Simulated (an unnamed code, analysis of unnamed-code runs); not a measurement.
# Zn_Al in AlAs (F-43m), charge 0, part 2 of 2

One charge state (0) of a substitutional impurity in AlAs (F-43m), run in a cell of 64 host atoms with 1 Al taken out and 1 Zn put in.

unnamed code; plane-wave PAW DFT, PBE; relaxation and single points of a defect supercell.

So far: Set-up; Relaxation, PBE.

**3. Single point on the relaxed structure**

Level of this step: plane-wave PAW DFT, PBE; single point of a neutral defect supercell on the structure relaxed with PBE (unnamed code).

The relaxed structure is kept and the sampling changed to a 2×2×2 shifted mesh. This run also reports how far each state near the gap is spread, and the spin density at the nuclei.

The sampling is now a 2×2×2 shifted mesh.

The input, q0_M1.point/input.yaml:

```yaml
crystal:
  checkpoint: "../q0_M1.relax_smeared.run"
  host: checkpoint
basis:
  ecutwfc: 420
  xc_grid: 2
hamiltonian:
  xc: pbe
kpoints:
  mp_grid: { grid: [2, 2, 2], shift: [0.5, 0.5, 0.5] }
magnetization:
  spin_polarized: true
  initial_magnetization: 1
  spin_locking: { lock_magnetization: hard }
scf:
  occupations: { method: fermi_dirac, width: 0.01 }
  max_iter: 100
output:
  forces: true
  eigenvalues: true
  charged_corrections:
    epsilon: 9.5
    static_epsilon: 11.56
    defect_position: [0.5, 0.5, 0.5]
  eigenstates: { localisation: true }
  populations: true
  efg: {}
  band_densities: [{ bands: [v1, v1] }, { bands: [c1, c1] }]
  write_density: true
  write_potential: true
  volumetric_format: npy
checkpoint:
  read: "../q0_M1.relax_smeared.run"
  write: "../q0_M1.point.run"
  compress: false
  write_wavefunctions: false
  write_every: 100000
```

Launch:

```bash
$ dft run input.yaml --threads 4 --pin off --max-ram 14131MiB --backend cpu --events-out ev --progress --plain --runs-dir out
```

Numbers of over 12 decimals in the logs are rounded to 6 here.

Log:

```text
[...]
crystal.checkpoint: the structure is that of <dir>, a `relax` run, at its step 9: its result, under pbe at a charge of 0 e; 64 atoms read, 0 with a starting moment; crystal.structure_sha256 for this input is
[...]
Crystal: 64 atoms, lattice volume = 1503.393 Å³
Basis set: ecut = 420 eV, 29423 PW (Γ), exchange–correlation on 160×160×160 points (8 copies of the dense FFT grid, shifted against one another)
Bands: 357, of which v1, the nominal top of the filled ones, is band 293 counted from 1 (292 counted from 0)
Symmetry: 1 space group operations
[...]
k-points: 4 of 8 (time reversal used)
[...]
Starting moments: Σ|m| = 1 μB on 64 of 64 sites; this step starts from the density that it was given
[...]
SCF iter   1: F=—  HF=-175407.897587 eV  |F-HF|=—  |Δ(HF+E_count)|=         —  Δρ=1.02e-3 (↑9.51e-4 ↓1.02e-3)  dr2=1.12e-1  dr2_m=6.31e-4  M=1.000 μB ∫|m|=1.044 μB  β_m=0.30  ethr=1.89e-5  ⟨swp⟩=4.0  Hψ=15316  notcnv=0
[...]
spin=Collinear: Resta preconditioning applied to the charge; magnetization (m = ρ↑ − ρ↓) channel mixes plain (no charge-response kernel on spin).
SCF iter   2: F=—  HF=-175407.882618 eV  |F-HF|=—  |Δ(HF+E_count)|=   1.50e-2  Δρ=7.27e-4 (↑6.80e-4 ↓7.27e-4)  dr2=5.33e-2  dr2_m=3.22e-4  M=1.000 μB ∫|m|=1.042 μB  β_m=0.63  ethr=1.89e-5  ⟨swp⟩=2.0  Hψ=3304  notcnv=0
[...]
SCF iter   8: F=-175407.873107 eV  HF=-175407.873107 eV  |F-HF|=5.37e-8  |Δ(HF+E_count)|=   2.37e-6  Δρ=9.57e-7 (↑9.37e-7 ↓9.57e-7)  dr2=4.45e-8  dr2_m=5.74e-10  M=1.000 μB ∫|m|=1.036 μB  ethr=1.71e-11  ⟨swp⟩=9.2  Hψ=17274  notcnv=0
SCF 1 converged in 8 iterations: F = -175407.873107 eV  dr2 = 4.45e-8
[...]
SCF converged after 8 iterations
Stability checked in part: among states of this total moment the steps that led to this state did not find it unstable. No probe was made; neither looks for a lower state of another moment (fixed_total_moment; see scf.lower_state_search)
Magnetization: 1.0000 μB (293.0000 up, 292.0000 down)
Absolute magnetization: 1.0303 μB (∫|ρ↑−ρ↓|, with the PAW one-centre terms)
[...]
Per-site moments (μB) at R_I (Å): [(0.00176773, 1.022402), (0.00124718, 1.022025), (0.00181516, 1.022488), [... 61 left out ...]
Free energy (F): -175407.873107 eV
[...]
Internal energy: -175407.865105 eV  (E = F + TS)
E sigma→0 (E₀):  -175407.869106 eV
Entropy (-TS):   -0.008002 eV (-0.125 meV/atom)
Fermi energy:    5.937647 (↑ 6.929366, ↓ 5.937647) eV
[...]
--- Forces (eV/Å), atoms counted from 1 ---
  atom   1  Al     0.01506756     0.01574251     0.01652000
  atom   2  Al     0.02505257     0.01820504     0.01744551
  [... 5 atoms left out ...]
  atom   8  As     0.00239207     0.00250180    -0.05842686
  [... 10 atoms left out ...]
  atom  19  Al     0.00739179     0.00731727    -0.00013363
  [... 8 atoms left out ...]
  atom  28  Al     0.00654838    -0.00241169     0.00752171
  [... 2 atoms left out ...]
  atom  31  As     0.00441485    -0.05980614     0.00673054
  [... 10 atoms left out ...]
  atom  42  Al    -0.00582623     0.03418192     0.03514529
  [... 1 atom left out ...]
  atom  44  Al     0.03388595    -0.00468325     0.03440014
  [... 1 atom left out ...]
  atom  46  As    -0.06320859    -0.06468252    -0.06189776
  [... 3 atoms left out ...]
  atom  50  Al    -0.00349830     0.00579767     0.00874099
  [... 2 atoms left out ...]
  atom  53  As    -0.05783711     0.00403729     0.00605475
  [... 3 atoms left out ...]
  atom  57  Zn     0.03072832     0.03107018     0.02718523
  [... 7 atoms left out ...]
  max |Σ_I F_I| component: 1.77e-5 eV/Å
--- PAW observables at the nuclei: V_zz in 10²¹ V/m², potentials from the cell's mean, atoms counted from 1 ---
  [... 14 lines on atoms farther from the defect left out ...]
  atom   8  As V_zz =    -2.537860   η = 0.8589   by run symmetry: allowed
            electrostatic potential = -4513.064341 V   contact ρ = 235489.043139 e/Å³   contact ρ_s (e/Å³): all electrons -0.011181, valence -0.050705
  [... 20 lines on atoms farther from the defect left out ...]
  atom  19  Al V_zz =    -0.342177   η = 0.0048   by run symmetry: allowed
[...]
atom  28  Al V_zz =    -0.345045   η = 0.0229   by run symmetry: allowed
[...]
atom  31  As V_zz =    -2.549360   η = 0.8478   by run symmetry: allowed
[...]
atom  42  Al V_zz =    -0.533897   η = 0.5000   by run symmetry: allowed
[...]
atom  44  Al V_zz =    -0.532295   η = 0.5055   by run symmetry: allowed
[...]
atom  46  As V_zz =    +2.065108   η = 0.0051   by run symmetry: allowed
[...]
atom  50  Al V_zz =    -0.344332   η = 0.0398   by run symmetry: allowed
[...]
atom  53  As V_zz =    -2.555762   η = 0.8433   by run symmetry: allowed
[...]
atom  57  Zn V_zz =    +1.689079   η = 0.0074   by run symmetry: allowed
[...]
--- Band table (eV; the first three rows and the last of 8) ---
[...]
[... further k-points left out ...]
--- Löwdin populations: 64 sites ---
  site symbol       q [e]    m [muB]
     0     Al      2.6095     0.0008
     1     Al      2.6099    -0.0001
  [... 5 atoms left out ...]
     7     As     15.5444     0.0590
  [... 10 atoms left out ...]
    18     Al      2.6137     0.0031
  [... 8 atoms left out ...]
    27     Al      2.6137     0.0031
  [... 2 atoms left out ...]
    30     As     15.5445     0.0587
  [... 10 atoms left out ...]
    41     Al      2.6147    -0.0009
  [... 1 atom left out ...]
    43     Al      2.6147    -0.0009
  [... 1 atom left out ...]
    45     As     15.5101     0.1207
  [... 3 atoms left out ...]
    49     Al      2.6137     0.0031
  [... 2 atoms left out ...]
    52     As     15.5445     0.0586
  [... 3 atoms left out ...]
    56     Zn     10.7720     0.0040
  [... 7 atoms left out ...]
  spilling = 0.003073 (of n_electrons = 585.000000)
--- Band densities, each state counted as filled ---
  window                                       electrons  max residual (eV)  cut levels
  bands: [v1, v1]                    1.000000 + 1.000000             6.0e-8           2
  bands: [c1, c1]                    1.000000 + 1.000000             1.2e-4           0
```

It took 5.1 min on 4 threads of Arm Neoverse V2, shared host; peak memory 9.5 GiB.

Under PBE at a 2×2×2 shifted mesh the largest force component on this structure is 0.06 eV/Å.

From eigenstates.tsv, first k-point; energies on the run's zero. The participation number counts the atoms that a state is spread over, of 64; bands count from 0.

```csv
spin,band,energy (eV),occupation,participation,largest share on,share
down,286,5.366,1.00,43.0,As22,0.06
down,287,5.379,1.00,16.4,As8,0.20
down,288,5.527,1.00,46.5,As21,0.03
down,289,5.628,1.00,39.7,As31,0.05
down,290,5.652,1.00,38.0,As46,0.07
down,291,5.925,0.79,35.5,As53,0.08
down,292,5.968,0.04,32.9,As46,0.10
down,293,7.952,0.00,58.8,Al11,0.02
down,294,7.961,0.00,58.1,Al1,0.03
down,295,7.963,0.00,58.7,Al4,0.02
down,296,8.172,0.00,59.4,Al9,0.02
up,287,5.347,1.00,16.6,As8,0.20
up,288,5.508,1.00,46.4,As21,0.03
up,289,5.606,1.00,39.5,As31,0.06
up,290,5.615,1.00,38.5,As46,0.08
up,291,5.902,1.00,37.3,As53,0.07
up,292,5.919,1.00,38.0,As46,0.09
up,293,7.947,0.00,58.8,Al11,0.02
up,294,7.956,0.00,58.2,Al1,0.03
up,295,7.958,0.00,58.8,Al4,0.02
up,296,8.167,0.00,59.5,Al9,0.02
up,297,8.541,0.00,58.7,Al25,0.02
```

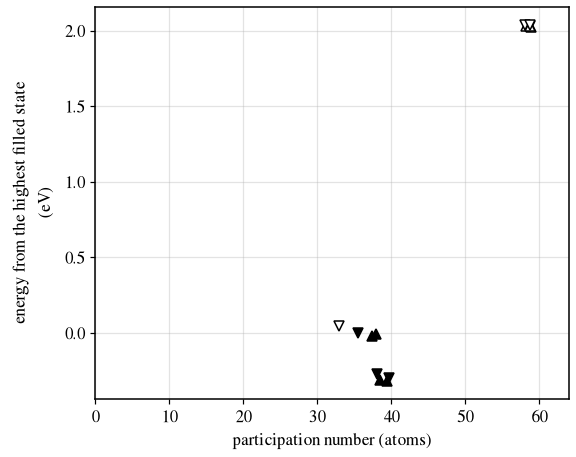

States next to the filling edge at the first k-point: energy against spread. Filled marks are occupied, open marks empty; triangles up and down are the spins.

Löwdin populations of the atoms near the centre, and their excess over far atoms of the same element, which can also hold differences between inequivalent host sites (the log counts sites from 0):

```csv
atom,distance from the centre (Å),electrons,excess
Zn57,0.02,10.772,-
As8,2.48,15.544,0.211
As31,2.48,15.544,0.211
As53,2.48,15.545,0.211
As46,2.50,15.510,0.177
Al19,4.03,2.614,0.004
Al42,4.03,2.615,0.004
Al28,4.03,2.614,0.003
```

The largest moments in the atoms' spheres: As46 0.05, As8 0.03, As31 0.03, As53 0.03, As48 0.02, As47 0.02 μB.

Isotropic hyperfine couplings from the contact spin densities (Fermi contact term with core polarisation, no dipolar part), the largest:

```csv
atom,isotope,distance from the centre (Å),contact spin density (e/Å³),A (MHz)
Zn57,67Zn,0.02,-0.195,-8.1
As46,75As,2.50,0.0574,6.5
Al59,27Al,4.04,-0.0373,-6.5
Al42,27Al,4.03,-0.0373,-6.5
Al44,27Al,4.03,-0.0373,-6.4
Al10,27Al,7.01,-0.0257,-4.4
Al36,27Al,7.01,-0.0257,-4.4
Al43,27Al,7.01,-0.0257,-4.4
Al17,27Al,8.10,-0.0251,-4.3
Al9,27Al,8.10,-0.0251,-4.3
```

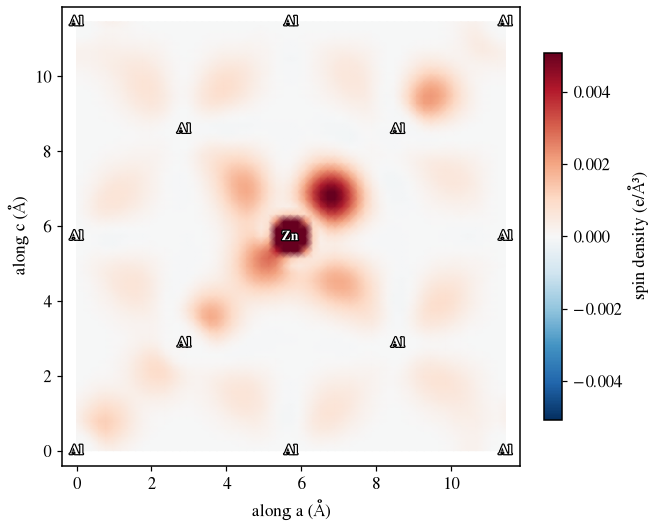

Spin density in the ac plane at fractional y = 0.500, through the centre, with atoms of Al and Zn within 0.45 Å of it.

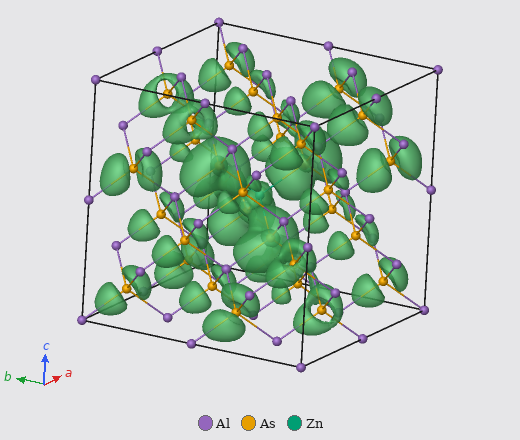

Surfaces of spin density = ±0.0021 e/Å³, which hold about 50 % of the integral of its size. The two colours are the two signs. Bonds to atoms that aren't drawn are left out.

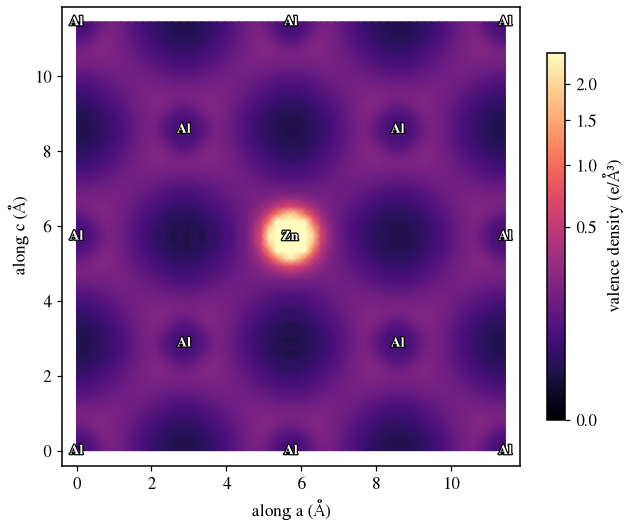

Valence density in the ac plane at fractional y = 0.500, through the centre, with atoms of Al and Zn within 0.45 Å of it. It is the smooth field of the valence electrons, not physical close to the nuclei. The colour scale is stretched toward low values.

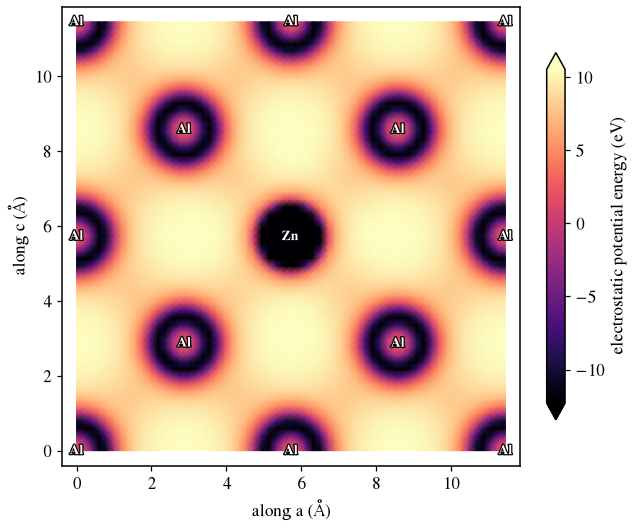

Electrostatic potential energy in the ac plane at fractional y = 0.500, through the centre, with atoms of Al and Zn within 0.45 Å of it. With pseudopotentials it is smooth inside the atoms' cores, unlike the true potential.

**4. Results**

```json
{"charge": "0", "total moment": "1.00 μB, locked in the input", "energy gained in the first finished relaxation of this state as set up": "0.73 eV, from the randomly displaced start", "largest displacement from the ideal sites": "0.03 Å", "neighbours of Zn57": "As 2.47, As 2.47, As 2.47, As 2.52, Al 4.02, Al 4.02, Al 4.02, Al 4.04, Al 4.04, Al 4.04, Al 4.04, Al 4.04, Al 4.04, Al 4.05 Å", "move of Zn57 off its site": "0.02 Å", "states at the filling edge": "filled in part"}
```

At charge 0 the cell relaxes by 0.73 eV from its start (a figure that depends in part on that start) in its first finished relaxation; after the last one (PBE) atoms stand up to 0.03 Å from the ideal sites. place-levels (PBE) holds charge 0 at 1 μB, and puts (0/−1) at 0.10 eV above the valence top, with a gap of 1.50 eV. The energy fell by 0.730 eV from the randomly displaced start; against the sites as typed, Al51 ends farthest off, by 0.03 Å. Under PBE at a 2×2×2 shifted mesh, some levels at the filling edge are filled in part, under a smearing of 0.01 eV. Under PBE the spin or a carrier reads as spread out; as far as it is, those hyperfine couplings shrink as the cell grows and aren't those of a centre alone. What this leaves open: PBE makes the gap too small and tends to spread out bound carriers.

[Logs are printed without paths, hosts, clocks, repeated set-up lines and the standing remarks that a program may print on its own settings, such as how far it seeks lower states.]

[Hosts, paths, dates, database ids (printed as entryN), source tags and the programs' standing remarks are cut or masked in the printed files.]

[A defect's name tells the site on which it was built; relaxed atoms can leave that site.]

[For some hosts the program warned that the k-mesh of the response run may be too coarse for force constants and the static dielectric constant; such warnings are not shown here.]
